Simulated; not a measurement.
## Single-point calculation of Si₃₂O

Si₃₂O (defect cell, 33 atoms in the cell), computed with DFT, LDA, dispersion d4, plane waves, PAW, no spin polarisation.

The structure derives from a Materials Project entry.

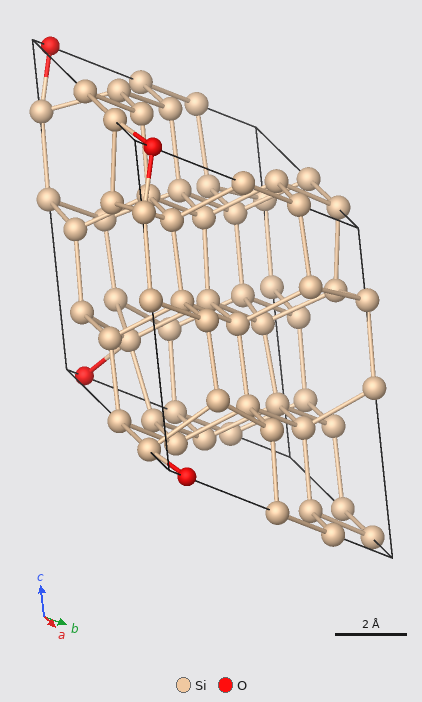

*The structure as given in the input (ball-and-stick view of the cell of the calculation, seen slightly off an axis).*

**Input file**
```yaml
crystal:
  lattice:
    - [-5.4019422754, -5.4019422754, 5.4019422754]
    - [5.4019422754, -5.4019422754, -5.4019422754]
    - [5.4019422754, 5.4019422754, 5.4019422754]
  atoms:
    - { symbol: Si, position: [0.2537343122, 0.754066325, 0.7526621876] }
    - { symbol: Si, position: [0.0001123622, 0.7344961555, 0.0001332738] }
    - { symbol: Si, position: [0.4980386451, 0.5001352951, 0.7461064966] }
    - { symbol: Si, position: [0.2557971627, 0.5003638167, 0.0014173366] }
    - { symbol: Si, position: [8.90784e-05, 0.5002429836, 0.255353955] }
    - { symbol: Si, position: [0.7525477863, 0.7543084002, 0.253287275] }
    - { symbol: Si, position: [0.4807985008, 0.7315867949, 0.4814392061] }
    - { symbol: Si, position: [0.0001002797, 0.007288734, 0.7838822639] }
    - { symbol: Si, position: [0.7444267618, 0.2446860138, 0.7457468207] }
    - { symbol: Si, position: [0.5193966809, 0.2509228533, 0.00073997] }
    - { symbol: Si, position: [0.2089893808, 0.2157711557, 0.2099407872] }
    - { symbol: Si, position: [0.0001100548, 0.2494858255, 0.5210015185] }
    - { symbol: Si, position: [0.7465159761, 0.5004596368, 0.4990655426] }
    - { symbol: Si, position: [0.7913223195, 0.0068627294, 0.0010439116] }
    - { symbol: Si, position: [0.5021989854, 0.0022124197, 0.2481842625] }
    - { symbol: Si, position: [0.2476768021, 0.001858947, 0.5008376829] }
    - { symbol: Si, position: [0.2467320833, 0.7520358254, 0.5000977464] }
    - { symbol: Si, position: [0.0001192555, 0.7492869236, 0.7547683361] }
    - { symbol: Si, position: [0.4854291408, 0.4854202983, 0.4858959602] }
    - { symbol: Si, position: [0.2531774304, 0.505014509, 0.75443066] }
    - { symbol: Si, position: [0.0001204453, 0.4849381928, -1.63138e-05] }
    - { symbol: Si, position: [0.7536086246, 0.7468611109, 2.7821e-06] }
    - { symbol: Si, position: [0.5006091641, 0.7522961587, 0.2475512725] }
    - { symbol: Si, position: [0.0001118939, -0.0024858913, 0.5147328256] }
    - { symbol: Si, position: [0.7470534074, 0.2519544702, 0.5013798219] }
    - { symbol: Si, position: [0.4996033435, 0.2517998693, 0.7470459117] }
    - { symbol: Si, position: [0.2770802519, 0.2597680796, -0.0005195832] }
    - { symbol: Si, position: [0.0001204482, 0.2624667194, 0.2815568443] }
    - { symbol: Si, position: [0.7534656791, 0.5054220738, 0.2534793666] }
    - { symbol: Si, position: [0.7230970739, -0.0172276374, 0.7224516886] }
    - { symbol: Si, position: [0.5148041127, 0.000152962, 0.0005778735] }
    - { symbol: Si, position: [0.2466020013, -0.0066132118, 0.246490257] }
    - { symbol: O, position: [0.0001037272, 0.0801295184, 0.0019929949] }
basis:
  ecutwfc: 420
  xc_grid: 2
kpoints:
  mp_grid: { grid: [2, 2, 2], shift: [0.5, 0.5, 0.5] }
hamiltonian:
  xc: lda
  dispersion: d4
scf:
  occupations: { method: gaussian, width: 0.02 }
output:
  forces: true
  eigenvalues: true
```

Hardware: 8 threads of Intel Xeon (Granite Rapids), 32 GiB of memory available, shared host.

Command:
```bash
dft run input.yaml --threads 8 --pin off --max-ram 20480MiB --backend cpu --events-out ev --progress --plain --runs-dir out
```

**What the program printed**
```
Warning: the engine holds no damping parameters fitted to this dispersion correction and functional, so the run takes those fitted to pbe (hamiltonian.dispersion, under Limitations)
Engine: dft, x86_64-unknown-linux-gnu
Pseudopotentials: kind: paw
Pseudopotential: Si, paw, valence charge 4, recommended cutoff 420 eV (normal), Si.paw
Pseudopotential: O, paw, valence charge 6, recommended cutoff 420 eV (normal), O.paw
Functional definition: SPW92
  exchange = slater_x
  correlation = pw_c
Crystal: 33 atoms, lattice volume = 630.536 Å³
Basis set: ecut = 420 eV, 12215 PW (Γ), exchange–correlation on 128×128×128 points (8 copies of the dense FFT grid, shifted against one another)
Bands: 100, of which v1, the nominal top of the filled ones, is band 67 counted from 1 (66 counted from 0)
Symmetry: 1 space group operations
Space group: P1 (ITA 1), of the structure as read, at distance tolerance 8.6e-5 Å
k-points: 4 of 8 (time reversal used)
Non-local potential: Si, projectors of the file, l = 0: 2, l = 1: 2, l = 2: 2
Non-local potential: O, projectors of the file, l = 0: 2, l = 1: 2, l = 2: 1
PAW form: soft (Blöchl's): semilocal exchange-correlation on the pseudo side does not see the compensation charge
PAW frozen core: Si, regenerated for the run's functional, and the local potential with it (the file was generated under x = pbe(κ = 0.804, μ = 0.2195149727645171), c = pbe(β = 0.06672455060314922))
PAW frozen core: O, regenerated for the run's functional, and the local potential with it (the file was generated under x = pbe(κ = 0.804, μ = 0.2195149727645171), c = pbe(β = 0.06672455060314922))
PAW one-centre angular grid: Si, 110 points (default); XC on 64 Gauss nodes
PAW one-centre angular grid: O, 110 points (default); XC on 64 Gauss nodes
Initial density: superposition of atomic densities (neutral atoms: chi_scale 0, normalization atom), corrected by the library's trained network
Initial wavefunctions: pseudopotential atomic-orbital guess
Functional: x = slater, c = lda
SCF iter   1: F=—  HF=-20040.422643 eV  |F-HF|=—  |Δ(HF+E_count)|=         —  Δρ=6.42e-3  dr2=3.61e-1  ethr=1.77e-3  ⟨swp⟩=6.8  Hψ=1885  notcnv=0  defer=57
preconditioner: auto → Resta (q_TF=auto, 2.108 Å⁻¹)  ε∞=5.6  [insulator: Δε(μ)=0.060 eV  Ē_g=7.915 eV  σ=0.020 eV  W_gap=0.96  n_scr=86 (ndim 8)  ℏωp=17.0 eV  f_vac=0.000  D(μ)=4.07/eV (n_scr^D=12)  ε∞_Penn≈5.6]
SCF iter   2: F=—  HF=-20040.354696 eV  |F-HF|=—  |Δ(HF+E_count)|=   6.79e-2  Δρ=3.39e-3  dr2=6.77e-2  ethr=2.69e-4  ⟨swp⟩=2.5  Hψ=771  notcnv=0  defer=98
SCF iter   3: F=—  HF=-20040.342219 eV  |F-HF|=—  |Δ(HF+E_count)|=   1.25e-2  Δρ=1.78e-3  dr2=1.85e-2  ethr=5.06e-5  ⟨swp⟩=2.5  Hψ=608  notcnv=0  defer=18
automatic band count: iteration 3 solves 80 bands in place of 100: the levels show a gap, and the empty bands left out lie too high to hold charge; the band table lists the bands solved (type scf.n_extra_bands for more)
SCF iter   4: F=—  HF=-20040.338278 eV  |F-HF|=—  |Δ(HF+E_count)|=   3.94e-3  Δρ=3.93e-4  dr2=8.38e-4  ethr=1.38e-5  ⟨swp⟩=2.2  Hψ=589  notcnv=0  defer=18
SCF iter   5: F=—  HF=-20040.338202 eV  |F-HF|=—  |Δ(HF+E_count)|=   7.66e-5  Δρ=8.32e-5  dr2=5.70e-5  ethr=6.25e-7  ⟨swp⟩=2.0  Hψ=570  notcnv=0  defer=18
SCF iter   6: F=—  HF=-20040.338406 eV  |F-HF|=—  |Δ(HF+E_count)|=   2.05e-4  Δρ=2.28e-5  dr2=6.31e-6  ethr=4.25e-8  ⟨swp⟩=2.0  Hψ=472  notcnv=0  defer=18
SCF iter   7: F=—  HF=-20040.338407 eV  |F-HF|=—  |Δ(HF+E_count)|=   5.62e-7  Δρ=1.11e-5  dr2=2.54e-6  ethr=4.71e-9  ⟨swp⟩=2.2  Hψ=498  notcnv=0  defer=18
SCF iter   8: F=—  HF=-20040.338407 eV  |F-HF|=—  |Δ(HF+E_count)|=   8.16e-8  Δρ=7.17e-6  dr2=1.14e-6  ethr=1.89e-9  ⟨swp⟩=2.2  Hψ=437  notcnv=0  defer=18
SCF iter   9: F=—  HF=-20040.338407 eV  |F-HF|=—  |Δ(HF+E_count)|=   9.10e-8  Δρ=2.26e-6  dr2=1.00e-7  ethr=7.46e-11  ⟨swp⟩=9.0  Hψ=1374  notcnv=0
SCF iter  10: F=-20040.338407 eV  HF=-20040.338407 eV  |F-HF|=2.60e-9  |Δ(HF+E_count)|=   7.32e-9  Δρ=4.25e-7  dr2=3.42e-9  ethr=7.46e-11  ⟨swp⟩=4.0  Hψ=916  notcnv=0
SCF 1 converged in 10 iterations: F = -20040.338407 eV  dr2 = 3.42e-9
  greatest PAW one-centre occupation: 0.872 electrons in one spin orbital (limit 2), on the O atom at site 32 (counted from 0), in its partial waves of l = 0
```

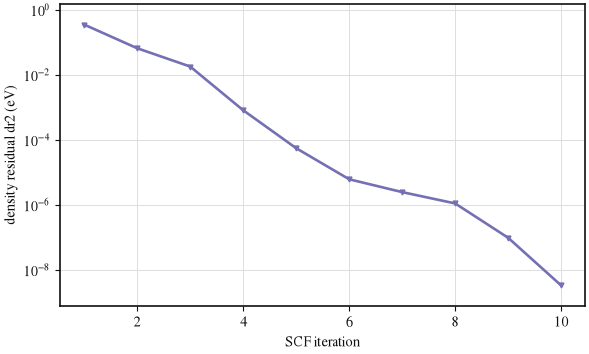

*Convergence of the self-consistent field: density residual dr2 against the SCF iteration.*

The residual falls at every step.

```
SCF converged after 10 iterations
Free energy (F): -20040.338407 eV
Harris-Foulkes:  -20040.338407 eV  (|F-HF|=2.60e-9)
Internal energy: -20040.335233 eV  (E = F + TS)
E sigma→0 (E₀):  -20040.336820 eV
Entropy (-TS):   -0.003173 eV (-0.096 meV/atom)
Fermi energy:    6.314578 eV
--- Per-component energies (eV) ---
  E_band       = 130.622185
  E_kinetic    = 1483.343187
  E_local      = -1587.162020  (includes V_loc(G=0)·N_el)
  E_nonlocal   = 917.539526
  E_hartree    = 527.208462
  E_xc         = -1831.945618
  E_vxc        = -1608.508513  (∫ρ·V_xc dr)
  E_paw        = -15703.850784  (= ΣΔE_a)
  E_vpaw       = -129.009847  (= ΣTr[D̂ρ^β])
  E_aug_tail   = 0.002654  (compensation charges beyond the density's cutoff)
  E_ewald      = -3837.243473
  E_disp       = -11.022672  (pairwise vdW)
  E_core_change = 2.795505  (= ΣΔE_core)
  E_smearing   = -0.003173  (= −TS)
  E_closure    = 0.000000  (closes the sum)
  Σ components = -20040.338407   (vs F -20040.338407, Δ=0.00e0)
--- Forces (eV/Å), atoms counted from 1 ---
  atom   1  Si     0.00066391     0.00799518    -0.01080057
  atom   2  Si    -0.00027430     0.00190757     0.00212146
  atom   3  Si     0.01248885     0.00172437     0.00872166
  atom   4  Si    -0.00437307     0.00884763     0.00148138
  atom   5  Si    -0.00626128    -0.00062429    -0.00046433
  atom   6  Si     0.00080527     0.00778809     0.00160934
  atom   7  Si     0.00837223    -0.01739706    -0.00183268
  atom   8  Si     0.01077978     0.01795057     0.01872245
  atom   9  Si    -0.00432815     0.00144995     0.00869637
  atom  10  Si     0.00858219    -0.00198343    -0.01707162
  atom  11  Si    -0.01086795     0.00995709    -0.00927487
  atom  12  Si     0.00195597    -0.00148430    -0.00163918
  atom  13  Si     0.00076490    -0.01069650     0.00774628
  atom  14  Si    -0.00982289    -0.00891475     0.01000127
  atom  15  Si     0.01247521     0.00890246     0.00147235
  atom  16  Si     0.00084728     0.00178168     0.00757759
  atom  17  Si    -0.00027475     0.00193344    -0.00017431
  atom  18  Si    -0.00627504    -0.00237602    -0.00235550
  atom  19  Si     0.00098409    -0.00896424     0.00899287
  atom  20  Si     0.00150539     0.00228633    -0.00226917
  atom  21  Si    -0.00329720     0.00718854     0.00685524
  atom  22  Si    -0.00101529    -0.00982989    -0.00508010
  atom  23  Si    -0.00075456     0.00584370    -0.00073636
  atom  24  Si    -0.00386408    -0.01734499    -0.01714315
  atom  25  Si     0.00142864    -0.00235584     0.00235901
  atom  26  Si    -0.00084138    -0.00079650     0.00599490
  atom  27  Si     0.00063906    -0.00573376     0.00427220
  atom  28  Si    -0.01847730    -0.00194715    -0.00213961
  atom  29  Si    -0.00040439    -0.00018826     0.00219389
  atom  30  Si     0.00078881     0.00441722    -0.00570382
  atom  31  Si     0.00138736     0.00995921    -0.00893613
  atom  32  Si    -0.00107015    -0.00542210    -0.00953623
  atom  33  O      0.00773277    -0.00385582    -0.00367628
  max |Σ_I F_I| component: 1.81e-5 eV/Å
--- Band table (eV) ---
  k-point 0: bands = ["-14.0312", "-5.0050", "-4.9977", "-4.9697", "-4.5146", "-3.8422", "-3.7595", "-3.0722", "-3.0705", "-3.0363", "-3.0035", "-2.9729", "-2.9726", "-2.9612", "-2.8884", "-2.8811", "-2.3967", "-1.1269", "-1.0567", "-0.3886", "-0.1913", "-0.1893", "-0.1117", "-0.1094", "-0.1062", "-0.0646", "0.0666", "0.0741", "0.2978", "1.0675", "1.0879", "1.1788", "2.4023", "2.4193", "2.4233", "2.4820", "2.6452", "2.6520", "2.7281", "2.7412", "2.7426", "2.7864", "2.7943", "2.8625", "3.1574", "3.1716", "3.3301", "3.6327", "4.0079", "4.0281", "4.0375", "4.0861", "4.0938", "4.1375", "4.1738", "4.1834", "4.3261", "4.7154", "4.9115", "4.9538", "5.5228", "5.5263", "5.5675", "5.5692", "5.6340", "5.7544", "6.2982", "6.3588", "7.6319", "7.6471", "7.7125", "7.7383", "7.7386", "7.7558", "7.8498", "7.8604", "7.9346", "7.9483", "8.0997", "8.1980"]
  k-point 1: bands = ["-14.0312", "-5.3887", "-4.5692", "-4.4904", "-4.3920", "-4.2115", "-3.8705", "-3.8369", "-3.5479", "-3.3974", "-3.2070", "-2.8320", "-2.8010", "-2.6042", "-2.4744", "-1.9505", "-1.7015", "-1.4651", "-1.3872", "-0.7678", "-0.6294", "-0.3411", "-0.2884", "-0.2355", "-0.1138", "-0.0872", "0.0535", "0.4208", "0.7639", "1.0115", "1.1934", "1.9698", "2.0258", "2.0309", "2.0711", "2.1526", "2.2476", "2.4438", "2.5114", "2.8709", "3.0333", "3.0940", "3.1166", "3.5869", "3.6145", "3.6252", "3.6647", "3.6851", "3.7126", "3.7397", "3.7980", "3.8679", "3.9328", "4.0673", "4.1331", "4.3637", "4.6984", "4.8603", "4.9277", "4.9469", "5.0178", "5.0428", "5.1452", "5.1774", "5.4405", "5.5423", "5.9271", "6.3362", "6.9910", "7.8105", "8.1342", "8.1997", "8.2549", "8.3720", "8.4893", "8.5992", "8.6566", "8.6647", "8.7448", "8.7674"]
  k-point 2: bands = ["-14.0312", "-5.3886", "-4.5693", "-4.4903", "-4.3921", "-4.2113", "-3.8708", "-3.8367", "-3.5478", "-3.3975", "-3.2069", "-2.8321", "-2.8008", "-2.6042", "-2.4743", "-1.9508", "-1.7014", "-1.4651", "-1.3873", "-0.7677", "-0.6294", "-0.3412", "-0.2884", "-0.2353", "-0.1139", "-0.0872", "0.0535", "0.4208", "0.7638", "1.0114", "1.1936", "1.9698", "2.0257", "2.0309", "2.0710", "2.1528", "2.2475", "2.4437", "2.5114", "2.8709", "3.0333", "3.0940", "3.1167", "3.5868", "3.6144", "3.6252", "3.6647", "3.6851", "3.7126", "3.7397", "3.7981", "3.8679", "3.9329", "4.0674", "4.1330", "4.3639", "4.6985", "4.8602", "4.9276", "4.9468", "5.0178", "5.0429", "5.1452", "5.1774", "5.4405", "5.5421", "5.9267", "6.3367", "6.9909", "7.8105", "8.1340", "8.1999", "8.2550", "8.3720", "8.4895", "8.5993", "8.6565", "8.6646", "8.7450", "8.7674"]
  k-point 3: bands = ["-14.0312", "-5.3875", "-4.5797", "-4.4795", "-4.4007", "-4.2025", "-3.8890", "-3.8224", "-3.5453", "-3.3986", "-3.2026", "-2.8434", "-2.7829", "-2.6086", "-2.4700", "-1.9758", "-1.6893", "-1.4649", "-1.3947", "-0.7470", "-0.6392", "-0.3470", "-0.2910", "-0.2246", "-0.1116", "-0.0902", "0.0524", "0.4237", "0.7547", "1.0092", "1.2112", "1.9707", "2.0211", "2.0224", "2.0652", "2.1627", "2.2442", "2.4367", "2.5155", "2.8724", "3.0300", "3.0917", "3.1175", "3.5862", "3.6124", "3.6209", "3.6658", "3.6806", "3.7083", "3.7386", "3.8029", "3.8746", "3.9364", "4.0864", "4.1195", "4.3788", "4.7077", "4.8549", "4.9255", "4.9413", "5.0244", "5.0456", "5.1433", "5.1795", "5.4344", "5.5297", "5.8950", "6.3733", "6.9837", "7.8099", "8.1191", "8.2119", "8.2615", "8.3729", "8.5011", "8.6038", "8.6467", "8.6620", "8.7565", "8.7664"]
```

**Key numbers**

```tsv
quantity	value
outcome	converged
electrons treated	134
free energy	−20040.3384 eV
Fermi energy	6.315 eV
gap on the k-point mesh	0.04 eV
largest force (length of the vector)	0.028 eV/Å
wall time	4.4 s (CPU time 30 s)
peak memory	1.4 GiB
```

Settings chosen away from the usual ones: hamiltonian.dispersion set to d4. Notes on the run: the dispersion correction has no parameters fitted for this combination and takes those fitted for PBE.
